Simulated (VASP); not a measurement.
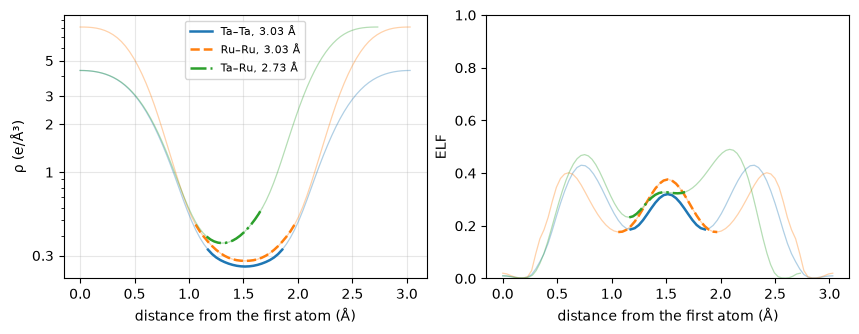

*TaRu. Valence charge density (pseudo) and ELF along straight lines between neighbouring atoms. Thin, pale parts lie inside the atomic spheres.*

Space group P4/mmm.

The calculation used VASP, Kohn-Sham DFT of a periodic cell, PBE with D3(BJ), VASP PAW PBE potentials, recommended.

In a PAW calculation such maps are meaningful between the atoms, not at the nuclei.

```yaml
crystal:
  lattice:
    - [3.03010, 0.00000, 0.00000]
    - [0.00000, 3.03010, 0.00000]
    - [0.00000, 0.00000, 3.39245]
  atoms:
    - { symbol: Ta, position: [0.50000, 0.50000, 0.50000] }
    - { symbol: Ru, position: [0.00000, 0.00000, 0.00000] }
```

What can be read from the curves?

Answer. Ta–Ta (3.03 Å): ρ at the midpoint is about 0.26 e/Å³; the ELF is about 0.30 at the midpoint.
Ru–Ru (3.03 Å): ρ is about 0.28 e/Å³ halfway; the ELF is about 0.40 at the midpoint.
Ta–Ru (2.73 Å): the density is about 0.36 e/Å³ at the midpoint; the ELF is about 0.30 at the midpoint.

Time and hardware: the PBE+D3(BJ) single point behind this (2 atoms in its input) needed 82 s (wall time) on one MPI rank of AMD EPYC 9R45 (Zen 5). Command: `mpirun -np 1 vasp_std > vasp.out`. The host was shared with other jobs, which can slow a run.
